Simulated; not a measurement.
**Run report: C3N, single-point calculation**

- system: C3N (P1, 8 atoms in the cell)
- method: DFT PBE, scalar-relativistic, plane waves, PAW, spin-polarised

The structure was made by a generator, so it may or may not be a known phase. Figures and captions count atoms from 1; the log counts them from 0 in places.

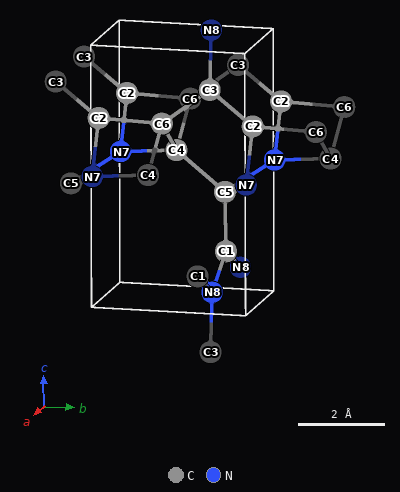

*The structure as given in the input (ball-and-stick view of the cell of the calculation, seen slightly off an axis; neighbours outside the cell are drawn fainter; atoms are numbered from 1 in the order of the input). An atom can appear more than once, as a periodic image.*

Near neighbours in the periodic cell (some may lie outside the picture): C has 1 C at 1.44 Å and 2 N at 1.44 Å; C has 2 C at 1.36 to 1.50 Å and 1 N at 1.41 to 1.43 Å; C has 3 C at 1.50 to 1.61 Å and 1 N at 1.52 Å; C has 4 C at 1.49 to 1.61 Å; N has 3 C at 1.41 to 1.52 Å.

### Key numbers

```json
{"quantity": "outcome", "value": "converged"}
{"quantity": "space group (tolerance 0.01 Å)", "value": "P1 (1)"}
{"quantity": "electrons treated", "value": "34"}
{"quantity": "free energy", "value": "−2266.1445 eV"}
{"quantity": "Fermi energy", "value": "10.163 eV"}
{"quantity": "gap on the k-point mesh", "value": "none (metallic)"}
{"quantity": "net moment of the cell", "value": "0.00 μB"}
{"quantity": "integrated absolute moment", "value": "0.00 μB"}
{"quantity": "pressure", "value": "0.17 GPa"}
{"quantity": "largest force (length of the vector)", "value": "0.289 eV/Å"}
{"quantity": "hardware", "value": "1 thread of Arm Neoverse V1, 24 GiB of memory available, shared host"}
{"quantity": "wall time", "value": "44 s"}
{"quantity": "peak memory", "value": "0.42 GiB"}
```

### Remarks

Warnings of the run: some starting moments were not kept.

### The input
```yaml
crystal:
  lattice:
    - [2.5326481184, 0.0, 0.0]
    - [0.0361759534, 3.7606834642, 0.0]
    - [0.07388695, 0.0826958767, 6.3615470824]
  atoms:
    - { symbol: C, position: [0.3581935622, 0.7554826932, 0.1764983909], spin: 1.0 }
    - { symbol: C, position: [0.0002765152, 0.0498348989, 0.7239425874], spin: 1.0 }
    - { symbol: C, position: [0.9059520554, 0.7544242146, 0.8443376878], spin: 1.0 }
    - { symbol: C, position: [0.3851067681, 0.4410314602, 0.5552866431], spin: 1.0 }
    - { symbol: C, position: [0.3504220906, 0.7486356315, 0.4027966729], spin: 1.0 }
    - { symbol: C, position: [0.8931762155, 0.4409810582, 0.7047201862], spin: 1.0 }
    - { symbol: "N", position: [0.2463389759, 0.0523379027, 0.5239929616], spin: 1.0 }
    - { symbol: "N", position: [0.8605338171, 0.7572721403, 0.0684248702], spin: 1.0 }
basis:
  ecutwfc: 420
kpoints:
  mp_grid: { grid: [6, 4, 4] }
hamiltonian:
  xc: pbe
scf:
  occupations: { method: gaussian, width: 0.1 }
  lower_state_search: "off"
output:
  forces: true
  stress: true
  eigenvalues: true
  populations: true
magnetization:
  spin_polarized: true
```

Run as:
```bash
dft run input.yaml --threads 1 --pin off --max-ram 2560MiB --backend cpu --events-out ev --progress --plain --runs-dir out
```

### Output
```
Engine: dft, aarch64-unknown-linux-gnu
Pseudopotentials: kind: paw
Pseudopotential: C, paw, valence charge 4, recommended cutoff 420 eV (normal), C.paw
Pseudopotential: N, paw, valence charge 5, recommended cutoff 420 eV (normal), N.paw
Functional definition: PBE
  parameter kappa = 0.804
  parameter beta = 0.06672455060314922
  exchange = pbe_x(kappa = kappa, mu = beta*pi^2/3)
  correlation = pbe_c(beta = beta)
Crystal: 8 atoms, lattice volume = 60.590 Å³
Basis set: ecut = 420 eV, 1193 PW (Γ), exchange–correlation on 36×54×90 points (8 copies of the dense FFT grid, shifted against one another)
Bands: 29, of which v1, the nominal top of the filled ones, is band 17 counted from 1 (16 counted from 0)
Symmetry: 1 space group operations
Space group: P1 (ITA 1), of the structure as read, at distance tolerance 3.9e-5 Å
Magnetic group: BNS 1.1 (UNI 1), of the structure as read, at distance tolerance 3.9e-5 Å
k-points: 52 of 96 (time reversal used)
Non-local potential: C, projectors of the file, l = 0: 2, l = 1: 2, l = 2: 1
Non-local potential: N, projectors of the file, l = 0: 2, l = 1: 2, l = 2: 1
PAW form: soft (Blöchl's): semilocal exchange-correlation on the pseudo side does not see the compensation charge
PAW one-centre angular grid: C, 110 points (default); XC on 64 Gauss nodes
PAW one-centre angular grid: N, 110 points (default); XC on 64 Gauss nodes
Initial density: superposition of atomic densities (chi_scale 0.1, normalization cell)
Starting moments: Σ|m| = 8 μB on 8 of 8 sites
Initial wavefunctions: pseudopotential atomic-orbital guess
Functional: x = pbe(κ = 0.804, μ = 0.2195149727645171), c = pbe(β = 0.06672455060314922)
SCF iter   1: F=—  HF=-2265.694409 eV  |F-HF|=—  |Δ(HF+E_count)|=         —  Δρ=1.21e-1 (↑7.78e-2 ↓1.21e-1)  dr2=7.63e0  dr2_m=3.73e0  M=0.871 μB ∫|m|=0.882 μB  β_m=0.30  ethr=3.10e-3  ⟨swp⟩=6.6  Hψ=14182  notcnv=0  defer=2
preconditioner: auto → Kerker (q_TF=auto, 2.478 Å⁻¹)  [metal: Δε(μ)=0.069 eV  Ē_g=17.763 eV  σ=0.100 eV  W_gap=0.37  n_scr=10 (ndim 8)  ℏωp=27.8 eV  f_vac=0.023  D(μ)=0.94/eV (n_scr^D=4)]
spin=Collinear: Kerker preconditioning applied to the charge; magnetization (m = ρ↑ − ρ↓) channel mixes plain (no charge-response kernel on spin).
SCF iter   2: F=—  HF=-2266.114708 eV  |F-HF|=—  |Δ(HF+E_count)|=   4.20e-1  Δρ=8.71e-2 (↑5.54e-2 ↓8.71e-2)  dr2=4.34e0  dr2_m=1.89e0  M=0.744 μB ∫|m|=0.751 μB  β_m=0.30  ethr=3.10e-3  ⟨swp⟩=2.5  Hψ=5295  notcnv=0  defer=603
SCF iter   3: F=—  HF=-2265.397237 eV  |F-HF|=—  |Δ(HF+E_count)|=   7.17e-1  Δρ=4.42e-2 (↑4.01e-2 ↓4.42e-2)  dr2=4.46e-1  dr2_m=9.30e-1  M=0.686 μB ∫|m|=0.691 μB  β_m=0.30  ethr=3.10e-3  ⟨swp⟩=2.9  Hψ=5306  notcnv=0  defer=606
SCF iter   4: F=—  HF=-2265.681712 eV  |F-HF|=—  |Δ(HF+E_count)|=   2.84e-1  Δρ=3.12e-2 (↑3.11e-2 ↓3.12e-2)  dr2=1.56e-1  dr2_m=5.10e-1  M=0.531 μB ∫|m|=0.538 μB  β_m=0.30  ethr=1.31e-3  ⟨swp⟩=2.4  Hψ=4556  notcnv=0  defer=577
SCF iter   5: F=—  HF=-2265.889581 eV  |F-HF|=—  |Δ(HF+E_count)|=   2.08e-1  Δρ=2.33e-2 (↑2.20e-2 ↓2.33e-2)  dr2=6.83e-2  dr2_m=2.76e-1  M=0.437 μB ∫|m|=0.445 μB  β_m=0.30  ethr=4.58e-4  ⟨swp⟩=3.0  Hψ=4407  notcnv=0  defer=570
SCF iter   6: F=—  HF=-2265.996133 eV  |F-HF|=—  |Δ(HF+E_count)|=   1.07e-1  Δρ=1.68e-2 (↑1.67e-2 ↓1.68e-2)  dr2=1.80e-2  dr2_m=1.53e-1  M=0.354 μB ∫|m|=0.363 μB  β_m=0.30  ethr=2.01e-4  ⟨swp⟩=2.8  Hψ=4683  notcnv=0  defer=568
SCF iter   7: F=—  HF=-2266.056930 eV  |F-HF|=—  |Δ(HF+E_count)|=   6.08e-2  Δρ=1.27e-2 (↑1.26e-2 ↓1.27e-2)  dr2=4.76e-3  dr2_m=8.78e-2  M=0.279 μB ∫|m|=0.289 μB  β_m=0.30  ethr=5.29e-5  ⟨swp⟩=2.1  Hψ=3512  notcnv=0  defer=566
Mixer restart at iter 7: flushing history
spin-set hold released at iteration 7 (site moments contracting): the magnetisation degrees of freedom join the quasi-Newton model from the next iteration; the mixer history was flushed
SCF iter   8: F=—  HF=-2266.090731 eV  |F-HF|=—  |Δ(HF+E_count)|=   3.38e-2  Δρ=9.67e-3 (↑9.53e-3 ↓9.67e-3)  dr2=3.12e-3  dr2_m=5.06e-2  M=0.226 μB ∫|m|=0.237 μB  β_m=0.65  ethr=1.40e-5  ⟨swp⟩=1.0  Hψ=2467  notcnv=0  defer=566
SCF iter   9: F=—  HF=-2266.141287 eV  |F-HF|=—  |Δ(HF+E_count)|=   5.06e-2  Δρ=1.79e-3 (↑1.79e-3 ↓1.59e-3)  dr2=5.52e-4  dr2_m=1.51e-3  M=0.050 μB ∫|m|=0.060 μB  β_m=0.82  ethr=9.18e-6  ⟨swp⟩=2.1  Hψ=4696  notcnv=0  defer=566
SCF iter  10: F=—  HF=-2266.143701 eV  |F-HF|=—  |Δ(HF+E_count)|=   2.41e-3  Δρ=8.93e-4 (↑7.84e-4 ↓8.93e-4)  dr2=1.67e-4  dr2_m=3.71e-4  M=0.024 μB ∫|m|=0.029 μB  β_m=0.91  ethr=1.62e-6  ⟨swp⟩=2.2  Hψ=4361  notcnv=0  defer=563
SCF iter  11: F=—  HF=-2266.144517 eV  |F-HF|=—  |Δ(HF+E_count)|=   8.15e-4  Δρ=1.42e-4 (↑1.42e-4 ↓1.39e-4)  dr2=3.42e-5  dr2_m=8.22e-6  M=0.001 μB ∫|m|=0.004 μB  β_m=0.96  ethr=4.92e-7  ⟨swp⟩=3.1  Hψ=4789  notcnv=0  defer=563
SCF iter  12: F=—  HF=-2266.144499 eV  |F-HF|=—  |Δ(HF+E_count)|=   1.80e-5  Δρ=6.25e-5 (↑5.84e-5 ↓6.25e-5)  dr2=1.24e-5  dr2_m=9.69e-7  M=-0.000 μB ∫|m|=0.001 μB  β_m=0.98  ethr=1.01e-7  ⟨swp⟩=2.6  Hψ=4728  notcnv=0  defer=563
SCF iter  13: F=—  HF=-2266.144500 eV  |F-HF|=—  |Δ(HF+E_count)|=   1.47e-6  Δρ=3.42e-5 (↑3.42e-5 ↓3.27e-5)  dr2=4.87e-6  dr2_m=7.57e-8  M=-0.000 μB ∫|m|=0.000 μB  β_m=0.95  ethr=3.65e-8  ⟨swp⟩=2.2  Hψ=3968  notcnv=0  defer=563
SCF iter  14: F=—  HF=-2266.144500 eV  |F-HF|=—  |Δ(HF+E_count)|=   8.22e-8  Δρ=1.67e-5 (↑1.67e-5 ↓1.18e-5)  dr2=6.35e-7  dr2_m=5.76e-8  M=-0.000 μB ∫|m|=0.000 μB  β_m=0.97  ethr=1.43e-8  ⟨swp⟩=2.4  Hψ=3994  notcnv=0  defer=563
SCF iter  15: F=—  HF=-2266.144500 eV  |F-HF|=—  |Δ(HF+E_count)|=   1.84e-7  Δρ=7.58e-6 (↑4.95e-6 ↓7.58e-6)  dr2=1.04e-7  dr2_m=1.25e-8  M=-0.000 μB ∫|m|=0.000 μB  β_m=0.99  ethr=1.87e-9  ⟨swp⟩=2.4  Hψ=4130  notcnv=0  defer=563
iter 16 did not close the SCF: its close was put off for a magnetic moment that had not settled (scf_convergence_deferred on its scf_iter line)
SCF iter  16: F=-2266.144500 eV  HF=-2266.144500 eV  |F-HF|=5.28e-10  |Δ(HF+E_count)|=   3.39e-8  Δρ=2.27e-6 (↑2.10e-6 ↓2.27e-6)  dr2=5.07e-9  dr2_m=1.63e-9  M=-0.000 μB ∫|m|=0.000 μB  β_m=0.99  ethr=2.94e-10  ⟨swp⟩=12.2  Hψ=15193  notcnv=0
iter 17 did not close the SCF: its close was put off for a magnetic moment that had not settled (scf_convergence_deferred on its scf_iter line)
SCF iter  17: F=-2266.144500 eV  HF=-2266.144500 eV  |F-HF|=1.96e-10  |Δ(HF+E_count)|=   2.79e-9  Δρ=8.69e-7 (↑8.48e-7 ↓8.69e-7)  dr2=6.92e-10  dr2_m=2.49e-10  M=0.000 μB ∫|m|=0.000 μB  β_m=1.00  ethr=1.49e-11  ⟨swp⟩=1.1  Hψ=7646  notcnv=0
SCF iter  18: F=-2266.144500 eV  HF=-2266.144500 eV  |F-HF|=7.82e-11  |Δ(HF+E_count)|=  3.33e-10  Δρ=3.25e-7 (↑2.78e-7 ↓3.25e-7)  dr2=1.42e-10  dr2_m=1.78e-11  M=0.000 μB ∫|m|=0.000 μB  ethr=2.03e-12  ⟨swp⟩=1.0  Hψ=7643  notcnv=0
WARN: the starting moments were not kept: the SCF closed with an absolute magnetisation of 7.0e-6 μB, where they sum to 8 μB in size (8 sites). That is at most 0.1 of that sum. Measured as dr2_m measures the in/out step, that magnetisation stands 1.0e-11 eV from none, at or under the dr2_threshold of 1.0e-7 eV: it is no larger than a step whose dr2_m would equal this threshold. The system may hold no moment; this SCF shows only that its start led to no more than that. To try another start: raise the starting moments (crystal.atoms[].spin, magnetization.per_species, magnetization.initial_magnetization, or on a non-collinear deck that types none of these the spinor_matrix: blocks that start its atoms; where the total moment is fixed, keep their sum and leave initial_magnetization as it is; typed ones take the place of any that the run laid by itself, positive ones on a crystal's lanthanoids without a Hubbard term where scf.initial_density.shell_occupations: [] is typed) or, if the notice of its spin-set hold's release reads "site moments contracting" or "site moments show no strong build", lengthen the hold (scf.mixing.spin_hold: { on: { confirm: 4 } }). Each may lead to a state that holds a moment. A second SCF, from the converged charge density, with the starting moments and any scf.initial_density.shell_occupations laid on it anew, would have followed, and was not run: the deck does not ask for one (magnetization.retry_lost_moments is false, the default). To let it run, set magnetization.retry_lost_moments: true and run the deck again, where that key's refused combinations let it; where memory then withholds it, that run's warning says so.
SCF 1 converged in 18 iterations: F = -2266.144500 eV  dr2 = 1.42e-10
  greatest PAW one-centre occupation: 0.785 electrons in one spin orbital (limit 2), on the N atom at site 6 (counted from 0), in its partial waves of l = 0
```

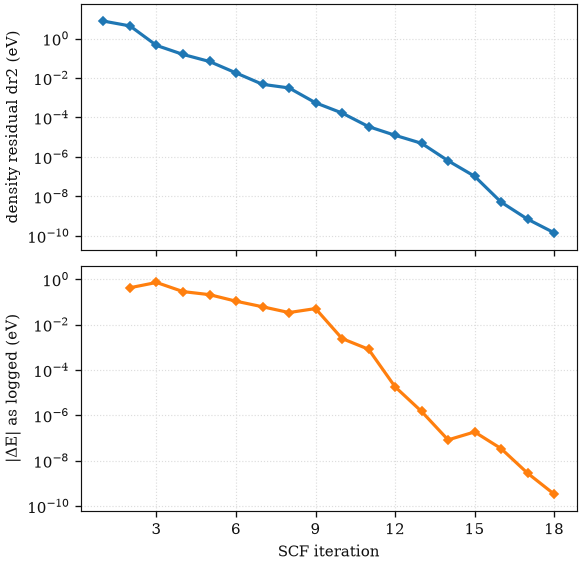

*Convergence of the self-consistent field: density residual dr2 and size of the energy change against the SCF iteration.*

The residual falls at every step.

```
SCF converged after 18 iterations
Magnetization: 0.0000 μB (17.0000 up, 17.0000 down)
Absolute magnetization: 0.0000 μB (∫|ρ↑−ρ↓|, with the PAW one-centre terms)
Spin contamination: 0.0000 ħ² per cell (⟨S²⟩ above its minimum at these occupations)
Per-site moments (μB) at R_I (Å): [(-7.408894958387125e-7, 0.5936580652696871), (1.1474700869638334e-7, 0.5620769129538052), (-4.1776887828117165e-7, 0.5620769129538052), (-3.0955381030725693e-7, 0.619842910457386), (1.2363899611267306e-6, 0.5806232934533744), (3.178584177439175e-7, 0.613033279517783), (-1.7671313528603057e-7, 0.5806232934533744), (-2.293609466942455e-7, 0.5895574581763231)]
Free energy (F): -2266.144500 eV
Harris-Foulkes:  -2266.144500 eV  (|F-HF|=7.82e-11)
Internal energy: -2266.138863 eV  (E = F + TS)
E sigma→0 (E₀):  -2266.141682 eV
Entropy (-TS):   -0.005637 eV (-0.705 meV/atom)
Fermi energy:    10.163125 eV
--- Per-component energies (eV) ---
  E_band       = -21.407342
  E_kinetic    = 810.979667
  E_local      = -1397.391369  (includes V_loc(G=0)·N_el)
  E_nonlocal   = 251.702615
  E_hartree    = 449.651470
  E_xc         = -406.366987
  E_vxc        = -507.489522  (∫ρ·V_xc dr)
  E_paw        = -850.238509  (= ΣΔE_a)
  E_vpaw       = -78.511820  (= ΣTr[D̂ρ^β])
  E_aug_tail   = 0.000254  (compensation charges beyond the density's cutoff)
  E_ewald      = -1124.476004
  E_smearing   = -0.005637  (= −TS)
  E_closure    = 0.000000  (closes the sum)
  Σ components = -2266.144500   (vs F -2266.144500, Δ=0.00e0)
--- Forces (eV/Å), atoms counted from 1 ---
  atom   1  C      0.05424276    -0.00212874     0.16800869
  atom   2  C     -0.03980463     0.09751706     0.01253320
  atom   3  C     -0.03615576    -0.07728619     0.25558754
  atom   4  C     -0.11803429     0.05421996    -0.04706629
  atom   5  C     -0.01209784     0.03195095    -0.14307852
  atom   6  C      0.02730175    -0.04599525    -0.01863586
  atom   7  N      0.11514018    -0.09769871     0.05875398
  atom   8  N      0.00941010     0.03941346    -0.28610518
  max |Σ_I F_I| component: 7.45e-6 eV/Å
--- Stress (GPa, compression-positive) ---
        1.707582       0.248725      -0.585110
        0.248725      -0.685068      -0.164700
       -0.585110      -0.164702      -0.521430
  P = ⅓ Tr σ = 0.1670 GPa (1.670 kbar)
--- Band table (eV; the first three rows and the last of 104) ---
  k-point 0 ↑: bands = ["-13.6526", "-11.9767", "-8.3458", "-5.5234", "-5.3565", "-2.7822", "-0.5411", "-0.2885", "0.9629", "1.1026", "1.6480", "3.6003", "4.6793", "5.6317", "6.2366", "10.0294", "10.8623", "12.3684", "12.8436", "13.2527", "14.6189", "15.5617", "16.6107", "17.2257", "17.4794", "18.1232", "18.4335", "20.1402", "20.7086"]
  k-point 1 ↑: bands = ["-13.6046", "-12.1138", "-7.9633", "-6.0539", "-5.0926", "-3.1456", "-0.7218", "0.1579", "1.0895", "1.1332", "2.1382", "3.4089", "4.5239", "5.1836", "6.2823", "9.9683", "11.1327", "12.4233", "12.8101", "13.1997", "14.5662", "15.7029", "16.1944", "17.3416", "17.6315", "18.2249", "18.6055", "19.8034", "20.5363"]
  k-point 2 ↑: bands = ["-13.5498", "-12.2494", "-7.3020", "-6.7344", "-4.9679", "-3.4246", "-0.8684", "0.4001", "1.1217", "1.5775", "2.4195", "3.4311", "4.2737", "4.6024", "6.3282", "9.9216", "11.5413", "12.1213", "12.8275", "13.3571", "14.6003", "15.4966", "16.0013", "17.1979", "18.1972", "18.3334", "18.8694", "19.3170", "20.5038"]
  k-point 51 ↓: bands = ["-10.6964", "-9.7508", "-7.3395", "-6.0401", "-5.1974", "-5.0073", "-1.7140", "-0.7584", "-0.1837", "0.1460", "0.7998", "1.9646", "3.7050", "4.6403", "6.0730", "6.5268", "7.9994", "9.1320", "10.6010", "13.8216", "15.1397", "15.6645", "17.2322", "17.9025", "20.0304", "20.3631", "20.5078", "21.3144", "22.0850"]
--- Löwdin populations: 8 sites ---
  site symbol       q [e]    m [muB]
     0      C      3.9095    -0.0000
     1      C      3.8940     0.0000
     2      C      4.0031    -0.0000
     3      C      3.8615    -0.0000
     4      C      4.0066     0.0000
     5      C      3.9812     0.0000
     6      N      5.0663    -0.0000
     7      N      5.0161    -0.0000
  spilling = 0.007695 (of n_electrons = 34.000000)
```

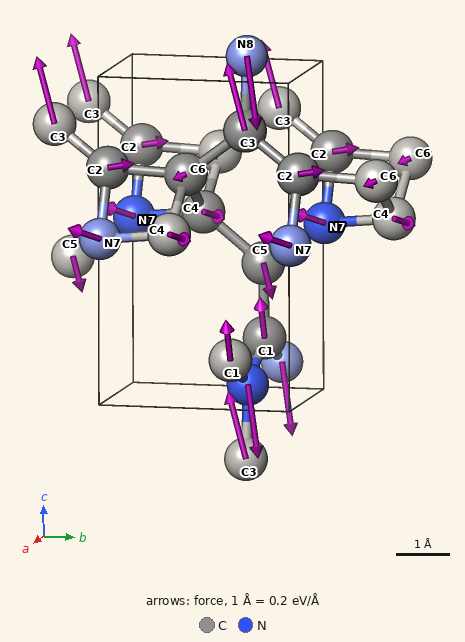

*Forces on the atoms as pink arrows (ball-and-stick view of the cell of the calculation, seen slightly off an axis; neighbours outside the cell are drawn fainter; atoms are numbered from 1 in the order of the input).*

The largest act on N8 (0.29 eV/Å); C3 (0.27 eV/Å); C1 (0.18 eV/Å); N7 (0.16 eV/Å), among others. The geometry is not a stationary point of this energy.
